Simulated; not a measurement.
# The cluster Mg2Si: inputs that go wrong

3 inputs were typed for the cluster Mg2Si. Each is run as it stands; the log then has to tell whether the result can be used.

Method: the settings change from run to run; program: unnamed code, Gaussian basis.

### Step 1. The geometry

An earlier B3LYP-D4 in a triple-zeta def2 set relaxation fixed the geometry.

3 atoms, charge 0, spin multiplicity 1.

Atoms are counted from 1 here; the program's logs count them from 0.

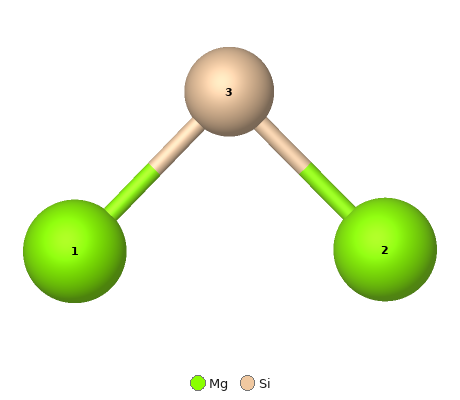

The geometry (magnesium green, silicon light orange); atoms are numbered from 1 in the order of the file.

### Step 2. Attempt 1

The input, in.yaml:

```yaml
crystal:
  periodic: [false, false, false]
  atoms:
    - {symbol: Mg, position_ang: [-1.829792, -0.035030, 0.190690]}
    - {symbol: Mg, position_ang: [1.371828, -0.608593, -1.029814]}
    - {symbol: Si, position_ang: [0.471962, 0.592950, 0.901868]}
basis:
  gaussian: {orbitals: aug-pcseg-2, fitting: {mean_field: cc-pVTZ-jkfit}}
hamiltonian: {xc: {name: HF}}
correlation: {method: ccsd, electrons: all}
```

Started as:

```
$ dft run in.yaml --threads 4 --pin off --events-out ev --progress --plain --max-ram 3916MiB
```

Log:

```text
Functional definition: HF
  name "HF"
  cite "Fock, Z. Phys. 61, 126 (1930) doi:10.1007/BF01340294"
  parent pbe
  exchange = exact_x
  correlation = 0
Error: <dir> the basis set cc-pVTZ-JKFIT has no functions for Mg
```

Run time: 0.05 s. Hardware: 4 threads of Arm Neoverse V1, shared host.

What is wrong: The program refused the input. The fitting set named has no entry for an element of this molecule. Cure: leave the fitting key out, or name a set that covers all elements and suits the basis. Its coordinates are also moved off the relaxed structure.

### Step 3. Attempt 2

The input, in.yaml:

```yaml
crystal:
  periodic: [false, false, false]
  atoms:
    - {symbol: Mg, position_ang: [-3.497757, -0.042297, 0.299206]}
    - {symbol: Mg, position_ang: [2.633293, -1.197834, -1.988528]}
    - {symbol: Si, position_ang: [0.864445, 1.240113, 1.689322]}
basis:
  gaussian: {orbitals: pcseg-2}
hamiltonian: {xc: {name: PBE0}, dispersion: d3bj}
output: {forces: true}
```

Same command.

Log, shortened:

```text
Functional definition: PBE0
  name "PBE0"
  cite "Adamo & Barone, J. Chem. Phys. 110, 6158 (1999) doi:10.1063/1.478522"
  cite "Perdew, Burke & Ernzerhof, Phys. Rev. Lett. 77, 3865 (1996) doi:10.1103/PhysRevLett.77.3865"
  parent pbe
[...]
548 factors; integrals over basis functions are off by at most 1.2e-3 eV
[...]
mean field -18752.58642732 eV, -689.1448402446 hartree, gradient 4.3e-8 eV, S^2 0.000000; 14 other end points of the search recorded, 0 dependent functions left out
[...]
reference -18752.58645726 eV, -689.1448413448 hartree; 19, 19 occupied and 53, 53 virtual orbitals, 548 factors
Total energy: -18752.65299828 eV, -689.1472866821 hartree
Atom 0 at    -3.497757    -0.042297     0.299206 Å, force     0.145554     0.038205     0.039809 eV/Å
Atom 1 at     2.633293    -1.197834    -1.988528 Å, force    -0.064742     0.077924     0.118399 eV/Å
Atom 2 at     0.864445     1.240113     1.689322 Å, force    -0.080812    -0.116129    -0.158209 eV/Å
Dipole moment:    -0.047422    -0.068419    -0.093242 e Å
```

Run time: 6 s. Hardware: 4 threads of Arm Neoverse V1, shared host.

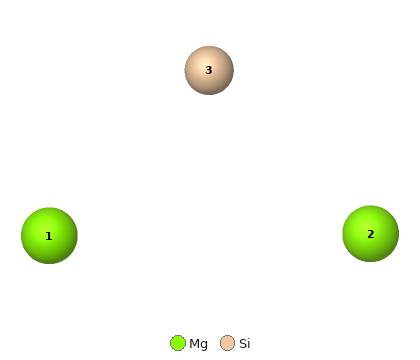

The geometry of this input.

**Diagnosis.** The run converged, but a converged run isn't a right one. The coordinates are in bohr but typed as ångström. The shortest distance is 4.75 Å (Mg2–Si3), against 2.52 Å in the relaxed molecule. Its energy is no property of the relaxed molecule. Fix: take the coordinates from the file in ångström.

### Step 4. Attempt 3

The input, in.yaml:

```yaml
crystal:
  periodic: [false, false, false]
  atoms:
    - {symbol: Mg, position_ang: [-4.072052, -0.049242, 0.348332]}
    - {symbol: Mg, position_ang: [3.065652, -1.394506, -2.315023]}
    - {symbol: Si, position_ang: [1.006378, 1.443726, 1.966691]}
basis:
  gaussian: {orbitals: ANO-RCC-VTZP}
magnetization: {spin_polarized: true, initial_magnetization: 0}
hamiltonian: {xc: {name: BHLYP}, dispersion: d3bj}
scf: {omitted_lower_state_checks: [starts]}
output: {forces: true}
```

Launched as before.

Log, shortened:

```text
Functional definition: BHLYP
  name "BHLYP"
  cite "Becke, J. Chem. Phys. 98, 1372 (1993) doi:10.1063/1.464304"
  cite "Becke, Phys. Rev. A 38, 3098 (1988) doi:10.1103/PhysRevA.38.3098"
  cite "Lee, Yang & Parr, Phys. Rev. B 37, 785 (1988) doi:10.1103/PhysRevB.37.785"
[...]
687 factors; integrals over basis functions are off by at most 8.8e-4 eV
[...]
mean field -18796.52767933 eV, -690.7596514712 hartree, gradient 2.5e-10 eV, S^2 1.017646; 2 other end points of the search recorded, 0 dependent functions left out
[...]
reference -18796.52786427 eV, -690.7596582676 hartree; 19, 19 occupied and 83, 83 virtual orbitals, 687 factors
Total energy: -18796.55998885 eV, -690.7608388243 hartree
Relativity: scalar
Atom 0 at    -4.072052    -0.049242     0.348332 Å, force     0.023770     0.005596     0.005579 eV/Å
Atom 1 at     3.065652    -1.394506    -2.315023 Å, force    -0.013048     0.014551     0.022208 eV/Å
Atom 2 at     1.006378     1.443726     1.966691 Å, force    -0.010722    -0.020147    -0.027786 eV/Å
Dipole moment:     0.019365    -0.009123    -0.015074 e Å
Checks for a lower state left out: starts
```

Run time: 46 s. Hardware: 4 threads of Arm Neoverse V1, shared host.

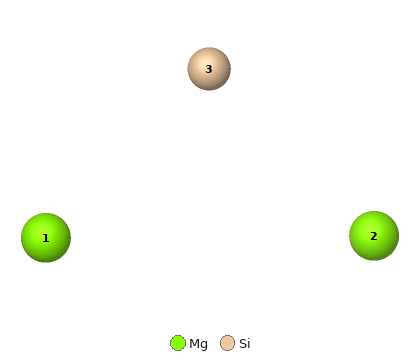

The geometry of this input.

What is wrong: It ended without an error, which proves nothing about the input. The geometry is stretched to more than twice its size. The shortest distance is 5.53 Å (Mg2–Si3), against 2.52 Å in the relaxed molecule. Its energy is no property of the relaxed molecule. To mend it, use the relaxed coordinates.

### Step 5. Summary

```
attempt               level      ended                                                               cause    time
      1    CCSD/aug-pcseg-2    refused  the fitting set named has no entry for an element of this molecule  0.05 s
      2        PBE0/pcseg-2  converged                   the coordinates are in bohr but typed as ångström     6 s
      3  BHLYP/ANO-RCC-VTZP  converged               the geometry is stretched to more than twice its size    46 s
```

In words: 1 refused, 2 converged. A refusal costs next to no computing time. The dangerous case is the input that converges on a wrong geometry, charge, spin, basis or grid: often only a look at the input shows it.
